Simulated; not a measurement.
**Run report: C₆NO₅SW, single-point calculation**

- system: C₆NO₅SW, multiplicity 2
- method: UKS PBE0-D4/def2-SVP

The geometry comes from this level: PBE-D4/def2-SVP.

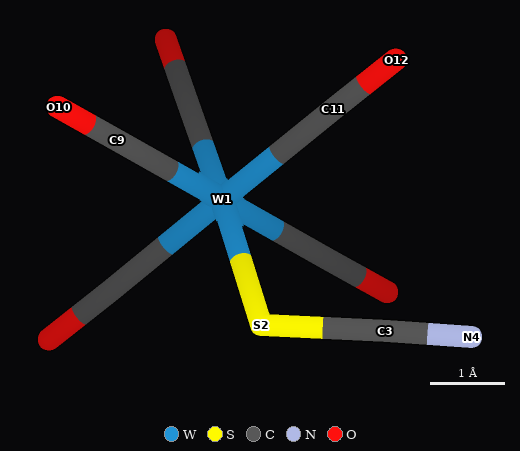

Figure 1. The input geometry (stick view, seen at a tilt; atoms are numbered from 1 in the order of the input). Sticks mark near contacts. Bond lengths as drawn: C–N 1.18 Å, C–O 1.15 to 1.16 Å, C–S 1.69 Å, C–W 2.04 to 2.09 Å and S–W 2.50 Å.

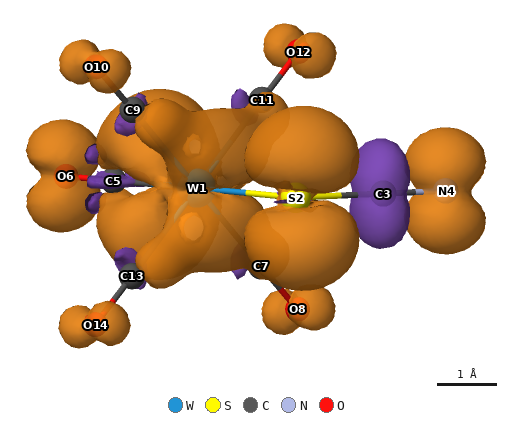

Figure 2. Isosurfaces of the spin density at +0.01 (orange) and −0.01 e/Å³ (purple), seen face on. The unpaired spin (1 electron) lies mostly on W1 (about 0.4), S2 (about 0.3), N4 (about 0.1) and O6 (about 0.1), in electrons by Hirshfeld's partition.

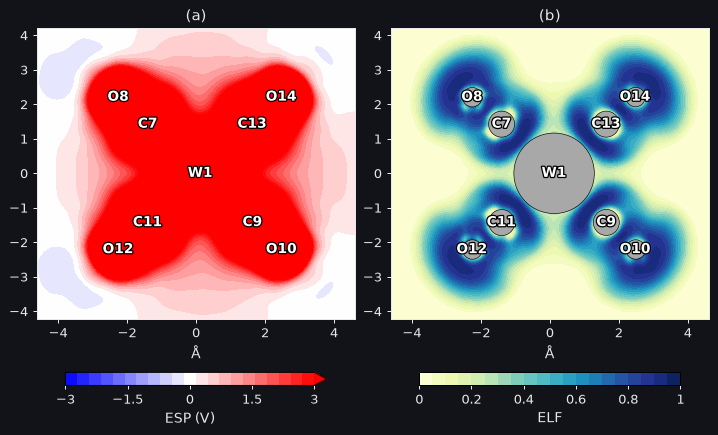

Figure 3. (a) electrostatic potential; (b) ELF on the plane of atoms C7, W1 and C11. Grey discs, where drawn, cover atomic cores. C–O (1.15 Å): the ELF peaks at about 0.85 between the atoms (a double or triple bond). C–W (2.08 Å): the ELF peaks at about 0.95 in the valence shell of C, 0.7 Å from its nucleus, and is about 0.20 at the midpoint.

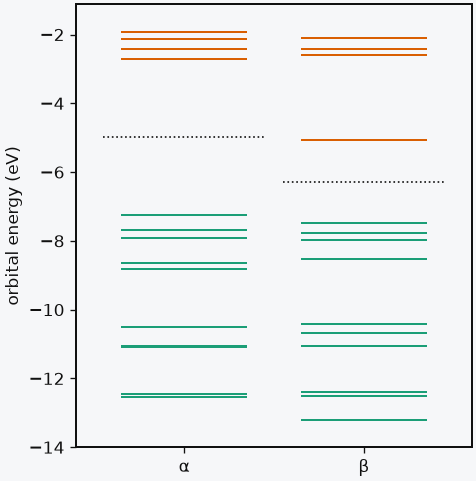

Figure 4. Orbital energies near the frontier for α and β spins; the dotted line parts filled from empty levels, and levels within 0.02 eV of each other stand side by side. α: highest filled −7.24 eV, lowest empty −2.72 eV, 4.52 eV apart; β: highest filled −7.49 eV, lowest empty −5.07 eV, 2.42 eV apart.

The input and output of the run follow.

**The input**
```yaml
crystal:
  periodic: [false, false, false]
  atoms:
    - {symbol: W, position_ang: [-0.213114, -0.221027, -0.249833]}
    - {symbol: S, position_ang: [-0.225139, -0.190395, 2.250365]}
    - {symbol: C, position_ang: [0.913753, 0.977515, 2.679966]}
    - {symbol: N, position_ang: [1.703927, 1.789022, 3.018312]}
    - {symbol: C, position_ang: [-0.240722, -0.287458, -2.289647]}
    - {symbol: O, position_ang: [-0.253818, -0.323030, -3.449517]}
    - {symbol: C, position_ang: [1.870788, -0.147692, -0.253012]}
    - {symbol: O, position_ang: [3.023973, -0.095785, -0.251614]}
    - {symbol: C, position_ang: [-2.290196, -0.289655, -0.234165]}
    - {symbol: O, position_ang: [-3.445481, -0.339636, -0.241123]}
    - {symbol: C, position_ang: [-0.153614, 1.862718, -0.289741]}
    - {symbol: O, position_ang: [-0.109597, 3.016081, -0.308929]}
    - {symbol: C, position_ang: [-0.269040, -2.297541, -0.197144]}
    - {symbol: O, position_ang: [-0.311712, -3.453106, -0.183906]}
basis:
  gaussian: {orbitals: def2-SVP, initial_orbitals: start.molden}
magnetization: {spin_polarized: true, initial_magnetization: 1}
hamiltonian: {xc: pbe0, dispersion: d4}
scf: {omitted_lower_state_checks: [starts]}
output: {orbitals: {seedname: orbitals}}
```

Command:
```bash
dft run in.yaml --threads 4 --pin off --events-out ev --progress --plain --max-ram 6963MiB
```

**The program's output**
```
Functional definition: PBE0
  name "PBE0"
  cite "Adamo & Barone, J. Chem. Phys. 110, 6158 (1999) doi:10.1063/1.478522"
  cite "Perdew, Burke & Ernzerhof, Phys. Rev. Lett. 77, 3865 (1996) doi:10.1103/PhysRevLett.77.3865"
  parent pbe
  parameter a = 0.25
  parameter kappa = 0.804
  parameter beta = 0.06672455060314922
  exchange = (1 - a)*pbe_x(kappa = kappa, mu = beta*pi^2/3) + a*exact_x
  correlation = pbe_c(beta = beta)
these checks for a lower state are left out or cut short: starts
2124 factors; integrals over basis functions are off by at most 1.3e-3 eV
mean field evaluation 1: about -30567.9680 eV, gradient 7.8e0 eV
mean field evaluation 2: about -30568.2737 eV, gradient 3.4e-1 eV
mean field evaluation 4: about -30568.9379 eV, gradient 1.5e-2 eV
mean field evaluation 8: about -30568.9379 eV, gradient 2.2e-5 eV
mean field -30568.93794260 eV, -1123.3877490204 hartree, gradient 2.2e-5 eV, S^2 0.756833; 0 other end points of the search recorded, 0 dependent functions left out
reference -30568.93798625 eV, -1123.3877506242 hartree; 57, 56 occupied and 161, 162 virtual orbitals, 2124 factors
Total energy: -30569.52067703 eV, -1123.4091641157 hartree
Checks for a lower state left out: starts
```

**Summary**

| quantity | value |
| --- | --- |
| outcome | converged |
| total energy | −30569.5207 eV |
| mean-field energy | −30568.9380 eV |
| dispersion energy | −0.5827 eV |
| ⟨S²⟩ | 0.757 |
| SCF solution under orbital rotations | stable |
| HOMO (either spin) | −7.24 eV |
| LUMO (either spin) | −5.07 eV |
| hardware | 4 threads of Arm Neoverse V1, 23 GiB of memory available, shared host |
| wall time | 18 s (CPU time 65 s) |
| peak memory | 1.1 GiB |
